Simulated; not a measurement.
# ZnO (P6_3mc): V_Zn, q = 0, part 2 of 2

Aim: the structure, spin and electronic states of V_Zn in ZnO (P6_3mc) with charge 0. The model is a cell of 72 host atoms with 1 Zn taken out.

Plane-wave PAW DFT, r2SCAN; relaxation and single points of a defect supercell.

So far: The structure; Relaxing the atoms, r2SCAN.

## Step 2: Relaxing the atoms, r2SCAN (continued)

Level of this step: plane-wave PAW DFT, r2SCAN; relaxation of all atoms of a defect supercell; PAW set soft_1.

Relaxation path:

```tsv
step	energy less that of the first step (eV)	largest force component (eV/Å)
1	0.0000	1.2341
2	-0.8378	0.7906
3	-1.4315	0.0621
4	-1.4292	0.0648
5	-1.4346	0.0298
6	-1.4353	0.0154
```

Relaxation step 4 was tried and not accepted.

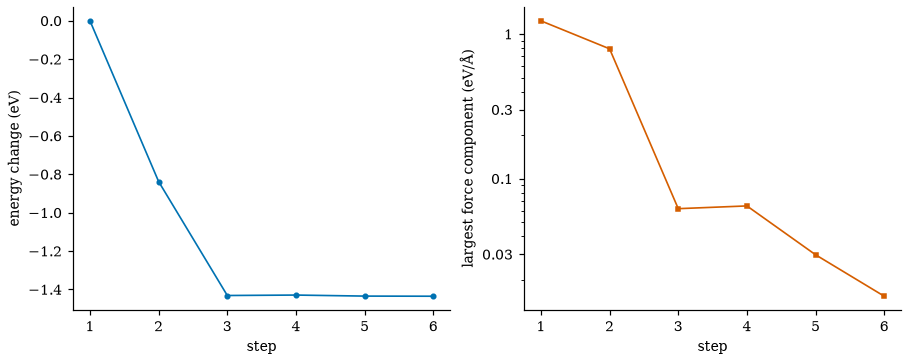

Energy and largest force along the relaxation.

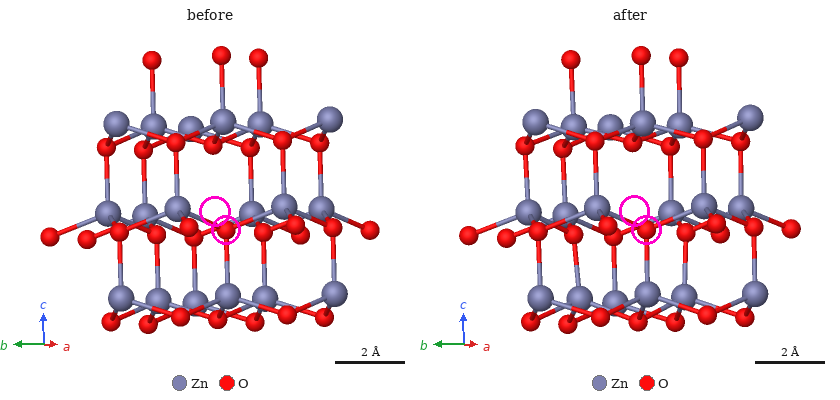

Before and after: the atoms that start within 5 Å of the centre. O11, which moves most, is ringed if it is among them. A ring with no atom in it marks the empty centre.

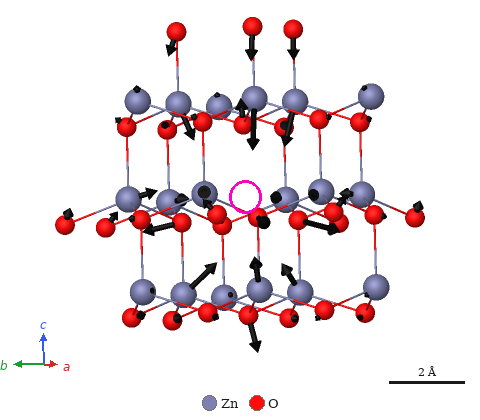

Displacements in the relaxation from the typed sites near the centre, exaggerated, the mean shift taken out; the longest in the cell stands for 0.10 Å. A ring marks the centre wherever it is empty.

The atoms that moved most (Å, from the sites as typed, ahead of the random displacement, the mean shift of all atoms taken out):

```tsv
atom	dx	dy	dz	length
O11	-0.089	-0.047	-0.016	0.102
O35	0.084	-0.049	-0.020	0.099
Zn13	0.028	0.016	-0.086	0.092
Zn40	0.001	-0.060	0.052	0.079
Zn37	-0.013	0.016	-0.074	0.077
O42	-0.006	0.071	-0.014	0.072
O36	0.000	-0.015	-0.064	0.066
Zn9	0.030	0.018	0.053	0.064
```

The largest force component ends at 0.0154 eV/Å, within the tolerance of 0.02 eV/Å. The energy fell by 1.44 eV, counted from the randomly displaced start.

Neighbours of the ideal centre at the end:

```tsv
atom	distance (Å)
O39	1.994
O42	2.014
O11	2.036
O35	2.039
Zn13	3.070
Zn40	3.079
Zn9	3.088
Zn37	3.091
Zn33	3.096
Zn44	3.104
Zn14	3.146
Zn45	3.147
Zn69	3.149
Zn6	3.150
```

## Step 3: Single point on the relaxed structure

Defect states can disperse in a cell of this size, so the energy is taken again at a 2×2×2 shifted mesh, on the relaxed structure. This run also reports how far each state near the gap is spread, and the spin density at the nuclei.

The sampling is now a 2×2×2 shifted mesh.

q0_M2.point/input.yaml

```yaml
crystal:
  checkpoint: "../q0_M2.relax.run"
  host: checkpoint
basis:
  ecutwfc: 500
  xc_grid: 2
hamiltonian:
  xc: r2scan
  pseudopotentials: { kind: paw, paw: { folder: soft_1 } }
kpoints:
  mp_grid: { grid: [2, 2, 2], shift: [0.5, 0.5, 0.5] }
magnetization:
  spin_polarized: true
  initial_magnetization: 2
  spin_locking: { lock_magnetization: hard }
scf:
  occupations: { method: fermi_dirac, width: 0.01 }
  max_iter: 100
output:
  forces: true
  eigenvalues: true
  charged_corrections:
    epsilon: [5.3, 5.3, 5.34]
    static_epsilon: [10.07, 10.07, 10.93]
    defect_position: [0.444444, 0.555556, 0.500209]
  eigenstates: { localisation: true }
  populations: true
  efg: {}
  band_densities: [{ bands: [v1, v1] }, { bands: [c1, c1] }]
  write_density: true
  write_potential: true
  volumetric_format: npy
  elf: true
checkpoint:
  read: "../q0_M2.relax.run"
  write: "../q0_M2.point.run"
  compress: false
  write_wavefunctions: false
  write_every: 100000
```

The run is started by

```sh
dft run input.yaml --threads 8 --pin off --max-ram 15073MiB --backend cpu --events-out ev --progress --plain --runs-dir out
```

Numbers of over 12 decimals in the logs are rounded to 6 here.

Output:

```text
[...]
crystal.checkpoint: the structure is that of <dir>, a `relax` run, at its step 6: its result, under r2scan at a charge of 0 e; 71 atoms read, 0 with a starting moment; crystal.structure_sha256 for this input is
[...]
Crystal: 71 atoms, lattice volume = 812.558 Å³
Basis set: ecut = 500 eV, 20719 PW (Γ), exchange–correlation on 144×144×150 points (8 copies of the dense FFT grid, shifted against one another)
Bands: 390, of which v1, the nominal top of the filled ones, is band 318 counted from 1 (317 counted from 0)
Symmetry: 1 space group operations
[...]
k-points: 4 of 8 (time reversal used)
[...]
Stability of the state it starts from, as read at its close in the collinear treatment: not read, because the mixer in use, unlike msr1, does not test its closes by its own steps (another_mixer); its run was given moments
Starting moments: Σ|m| = 2 μB on 71 of 71 sites; this step starts from the density that it was given
[...]
SCF iter  16: F=-136885.088693 eV  HF=-136885.088693 eV  |F-HF|=1.75e-10  |Δ(HF+E_count)|=   2.10e-9  Δρ=8.79e-7 (↑7.83e-7 ↓8.79e-7)  dr2=1.62e-8  dr2_τ=1.42e-10  dr2_m=3.17e-10  M=2.000 μB ∫|m|=2.411 μB  ethr=6.94e-12  ⟨swp⟩=7.0  Hψ=16562  notcnv=0
SCF 1 converged in 16 iterations: F = -136885.088693 eV  dr2 = 1.62e-8
[...]
this state was not tested for a lower state beside it, because the mixer in use, unlike msr1, does not test its closes by its own steps (another_mixer; see scf.mixing.algorithm and scf.lower_state_search)
SCF converged after 16 iterations
Magnetization: 2.0000 μB (319.0000 up, 317.0000 down)
Absolute magnetization: 2.4217 μB (∫|ρ↑−ρ↓|, with the PAW one-centre terms)
[...]
Per-site moments (μB) at R_I (Å): [(0.00475018, 0.801096), (0.00524709, 0.800684), (0.019334, 0.798495), [... 68 left out ...]
Free energy (F): -136885.088693 eV
[...]
Internal energy: -136885.087866 eV  (E = F + TS)
E sigma→0 (E₀):  -136885.088279 eV
Entropy (-TS):   -0.000827 eV (-0.012 meV/atom)
Fermi energy:    7.177932 (↑ 8.318144, ↓ 7.147779) eV
[...]
--- Forces (eV/Å), atoms counted from 1 ---
  atom   1  Zn     0.02979764    -0.00477070    -0.01222250
  atom   2  Zn     0.00017134     0.01944672    -0.02628861
  [... 6 atoms left out ...]
  atom   9  Zn     0.03319958    -0.01010617    -0.03494801
  [... 1 atom left out ...]
  atom  11  O      0.04180440    -0.02053431    -0.01692836
  [... 1 atom left out ...]
  atom  13  Zn     0.06143625     0.04124520     0.00999514
  [... 19 atoms left out ...]
  atom  33  Zn    -0.00029400    -0.01249142     0.03625573
  [... 1 atom left out ...]
  atom  35  O     -0.00280419    -0.02497463    -0.01469712
  [... 1 atom left out ...]
  atom  37  Zn    -0.06353315     0.02372156    -0.00767463
  [... 1 atom left out ...]
  atom  39  O     -0.02052132    -0.01425184     0.04512049
  atom  40  Zn    -0.00828221     0.01513033     0.01873923
  [... 1 atom left out ...]
  atom  42  O      0.04379736     0.04305666     0.00788246
  [... 1 atom left out ...]
  atom  44  Zn    -0.02851564    -0.05045968    -0.04164233
  [... 27 atoms left out ...]
  max |Σ_I F_I| component: 4.48e-3 eV/Å
--- PAW observables at the nuclei: V_zz in 10²¹ V/m², potentials from the cell's mean, atoms counted from 1 ---
  [... 16 lines on atoms farther from the defect left out ...]
  atom   9  Zn V_zz =    -3.111337   η = 0.1770   by run symmetry: allowed
            electrostatic potential = -3946.070575 V   contact ρ = 169867.457280 e/Å³   contact ρ_s (e/Å³): all electrons -0.411750, valence -0.379232
  [... 2 lines on atoms farther from the defect left out ...]
  atom  11  O  V_zz =    -1.242529   η = 0.3868   by run symmetry: allowed
[...]
atom  13  Zn V_zz =    +3.462914   η = 0.7699   by run symmetry: allowed
[...]
atom  33  Zn V_zz =    -2.677704   η = 0.2430   by run symmetry: allowed
[...]
atom  35  O  V_zz =    -0.894500   η = 0.9999   by run symmetry: allowed
[...]
atom  37  Zn V_zz =    +3.257681   η = 0.7516   by run symmetry: allowed
[...]
atom  39  O  V_zz =    -0.395574   η = 0.3029   by run symmetry: allowed
[...]
atom  40  Zn V_zz =    -2.813142   η = 0.3120   by run symmetry: allowed
[...]
atom  42  O  V_zz =    -0.845016   η = 0.8274   by run symmetry: allowed
[...]
atom  44  Zn V_zz =    +3.018859   η = 0.8972   by run symmetry: allowed
[...]
--- Band table (eV; the first three rows and the last of 8) ---
[...]
[... further k-points left out ...]
--- Löwdin populations: 71 sites ---
  site symbol       q [e]    m [muB]
     0     Zn     10.5066     0.0022
     1     Zn     10.5047     0.0024
  [... 6 atoms left out ...]
     8     Zn     10.4892     0.0113
  [... 1 atom left out ...]
    10      O      7.1937     0.2318
  [... 1 atom left out ...]
    12     Zn     10.4854     0.0123
  [... 19 atoms left out ...]
    32     Zn     10.4865     0.0126
  [... 1 atom left out ...]
    34      O      7.1783     0.2601
  [... 1 atom left out ...]
    36     Zn     10.4845     0.0129
  [... 1 atom left out ...]
    38      O      7.1815     0.2453
    39     Zn     10.4877     0.0119
  [... 1 atom left out ...]
    41      O      7.1839     0.2463
  [... 1 atom left out ...]
    43     Zn     10.4849     0.0127
  [... 27 atoms left out ...]
  spilling = 0.009195 (of n_electrons = 636.000000)
--- Band densities, each state counted as filled ---
  window                                       electrons  max residual (eV)  cut levels
  bands: [v1, v1]                    1.000000 + 1.000000             3.5e-4           0
  bands: [c1, c1]                    1.000000 + 1.000000             2.8e-4           0
```

It took 4.6 min on 8 threads of Arm Neoverse V2, shared host; peak memory 13 GiB.

Under r2SCAN at a 2×2×2 shifted mesh the largest force component on this structure is 0.06 eV/Å.

From eigenstates.tsv, first k-point; energies on the run's zero. The participation number counts the atoms that a state is spread over, of 71; bands count from 0.

```tsv
spin	band	energy (eV)	occupation	participation	largest share on	share
down	311	6.816	1.00	42.0	O35	0.08
down	312	6.843	1.00	53.9	O42	0.05
down	313	6.873	1.00	47.0	O39	0.06
down	314	6.921	1.00	53.1	O42	0.05
down	315	6.988	1.00	35.1	O11	0.11
down	316	7.046	1.00	31.9	O11	0.11
down	317	7.193	0.01	11.5	O39	0.25
down	318	7.290	0.00	12.3	O35	0.22
down	319	10.103	0.00	69.5	O20	0.02
down	320	10.951	0.00	58.5	O62	0.02
down	321	11.052	0.00	57.3	Zn34	0.03
up	313	6.780	1.00	59.1	O35	0.04
up	314	6.798	1.00	48.5	O42	0.05
up	315	6.808	1.00	59.7	O39	0.03
up	316	6.840	1.00	56.3	O11	0.05
up	317	6.963	1.00	62.2	O39	0.03
up	318	7.039	1.00	61.3	O39	0.03
up	319	10.064	0.00	69.6	O20	0.02
up	320	10.915	0.00	58.5	O62	0.02
up	321	11.008	0.00	57.2	Zn34	0.03
up	322	11.264	0.00	67.1	O4	0.02
up	323	11.858	0.00	56.3	O27	0.03
```

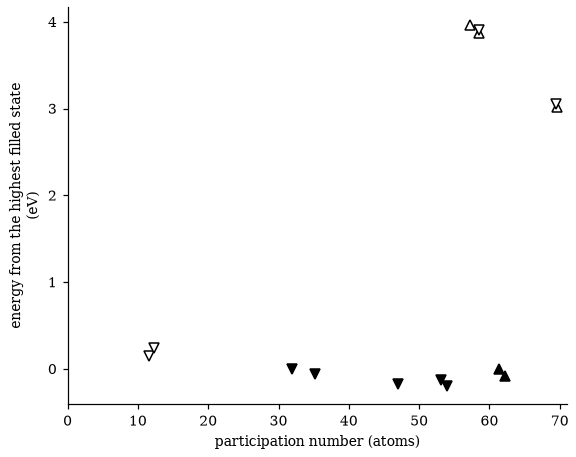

States next to the filling edge at the first k-point: energy against spread. Filled marks are occupied, open marks empty; triangles up and down are the spins.

Under r2SCAN at the first k-point of a 2×2×2 shifted mesh, the highest filled state is spin down, spread over 32 of 71 atoms, and the lowest empty one, 0.15 eV above it, is spin down, spread over 12 of 71 atoms.

Löwdin populations of the atoms near the centre, and their excess over far atoms of the same element, which can also hold differences between inequivalent host sites (the log counts sites from 0):

```tsv
atom	distance from the centre (Å)	electrons	excess
O39	1.99	7.181	-0.130
O42	2.01	7.184	-0.128
O11	2.04	7.194	-0.118
O35	2.04	7.178	-0.134
Zn13	3.07	10.485	-0.019
Zn40	3.08	10.488	-0.016
Zn9	3.09	10.489	-0.015
Zn37	3.09	10.485	-0.019
```

The largest moments in the atoms' spheres: O35 0.22, O42 0.21, O39 0.21, O11 0.19, O58 0.08, O27 0.08 μB.

Contact couplings A = (2/3) μ0 ge μB gN μN ρs / (2S h), for each element's most abundant magnetic isotope:

```tsv
atom	isotope	distance from the centre (Å)	contact spin density (e/Å³)	A (MHz)
O39	17O	1.99	0.290	-13.0
O35	17O	2.04	0.261	-11.7
Zn61	67Zn	3.15	-0.542	-11.2
Zn30	67Zn	3.16	-0.533	-11.1
O42	17O	2.01	0.246	-11.1
Zn45	67Zn	3.15	-0.523	-10.9
Zn14	67Zn	3.15	-0.509	-10.6
Zn69	67Zn	3.15	-0.501	-10.4
O11	17O	2.04	0.227	-10.2
Zn6	67Zn	3.15	-0.481	-10.0
```

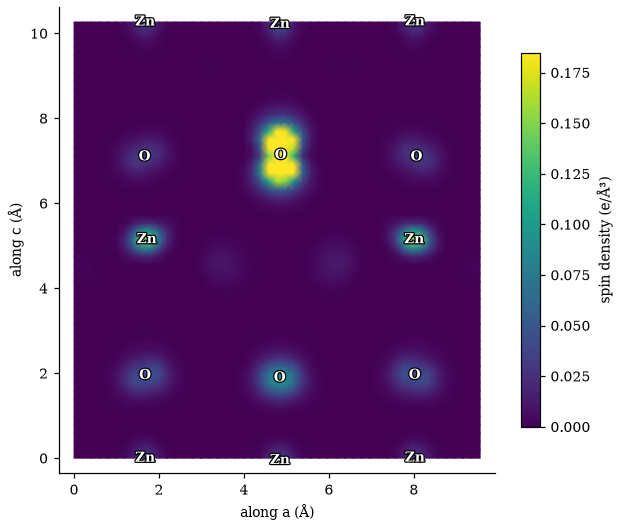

Spin density in the ac plane at fractional y = 0.556, through the centre, with atoms of Zn and O within 0.45 Å of it.

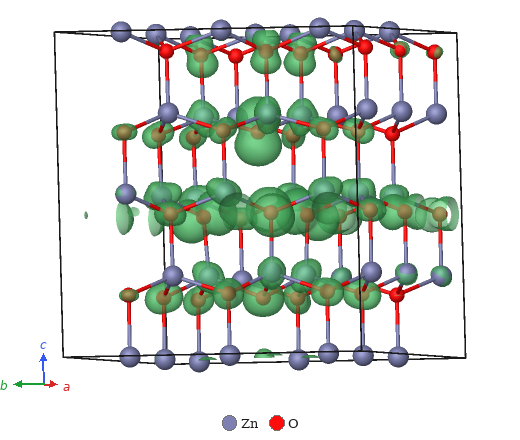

Surface of spin density = 0.013 e/Å³, which holds about 70 % of the integral of its size.

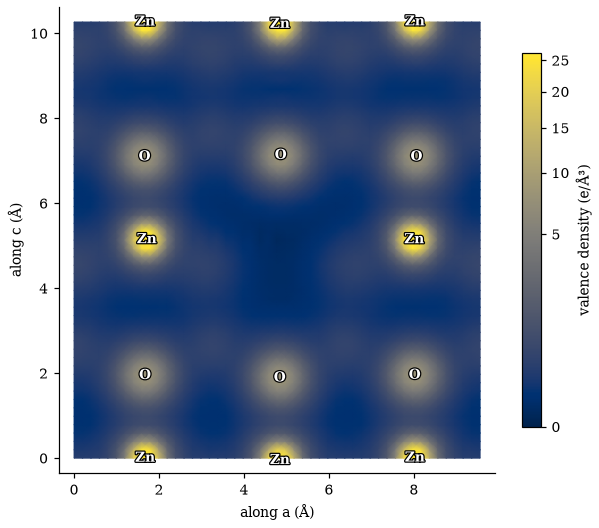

Valence density in the ac plane at fractional y = 0.556, through the centre, with atoms of Zn and O within 0.45 Å of it. It is the smooth field of the valence electrons, not physical close to the nuclei. The colour scale is stretched toward low values.

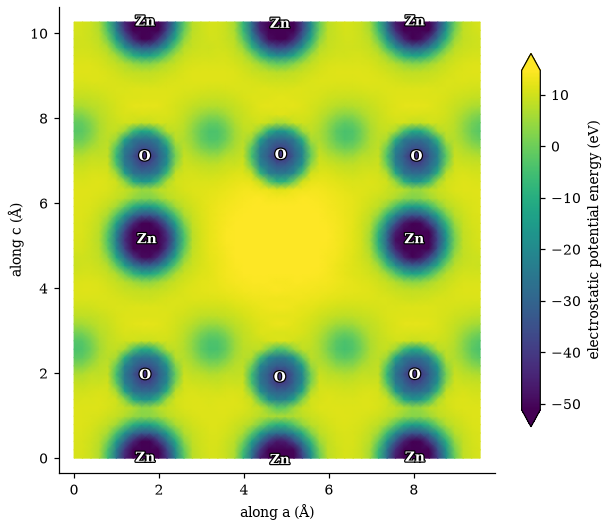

Electrostatic potential energy in the ac plane at fractional y = 0.556, through the centre, with atoms of Zn and O within 0.45 Å of it. With pseudopotentials it is smooth inside the atoms' cores, unlike the true potential.

From the caveats of place-levels on the r2SCAN run of this state at a 2×2×2 shifted mesh, each cut to its opening words:

- charge 0 (2 μB): its moments are held at its close (magnetization.spin_locking), by a field of 0.010 eV a Bohr magneton, and its energy and levels are of the state that this [...]
- charge 0 (2 μB): flagged: stability check not made

## Step 4: Summary of results

| Quantity | Value |
| --- | --- |
| charge | 0 |
| total moment | 2.00 μB, locked in the input |
| energy gained in the first finished relaxation of this state as set up | 1.44 eV, from the randomly displaced start |
| largest displacement from the ideal sites | 0.10 Å |
| atoms nearest to the centre | O 1.99, O 2.01, O 2.04, O 2.04, Zn 3.07, Zn 3.08, Zn 3.09, Zn 3.09, Zn 3.10, Zn 3.10 Å |
| highest filled state at the first k-point | spin down, spread over 32 of 71 atoms |
| lowest empty state at the first k-point | 0.15 eV above it, spin down, spread over 12 of 71 atoms |
| largest moment in an atom's sphere | 0.22 μB on O35; 2 others come within a tenth of that |
| largest contact hyperfine coupling | -13.0 MHz (17O, O39) |

At charge 0 the cell relaxes by 1.44 eV from its start (a figure that depends in part on that start) in its first finished relaxation; after the last one (r2SCAN) atoms stand up to 0.10 Å from the ideal sites; at the first k-point the highest filled state is spread over 32 of 71 atoms and the lowest empty one lies 0.15 eV above it. place-levels (r2SCAN) holds charge 0 at 2 μB (lowest) and 0 μB (0.05 eV over the lowest), and puts (+1/0) at 0.00 eV (with band filling) and (0/−1) at 0.16 eV above the valence top, with a gap of 1.30 eV. The energy fell by 1.435 eV from the randomly displaced start; against the sites as typed, O11 ends farthest off, by 0.10 Å, once the mean shift is taken out. Keep in mind: r2SCAN makes the gap too small and tends to spread out bound carriers.

[Logs are printed without paths, hosts, clocks, repeated set-up lines and the standing remarks that a program may print on its own settings, such as how far it seeks lower states.]

[Hosts, paths, dates, database ids (printed as entryN), source tags and the programs' standing remarks are cut or masked in the printed files.]

[A defect's name tells the site on which it was built; relaxed atoms can leave that site.]

[For some hosts the program warned that the k-mesh of the response run may be too coarse for force constants and the static dielectric constant; such warnings are not shown here.]
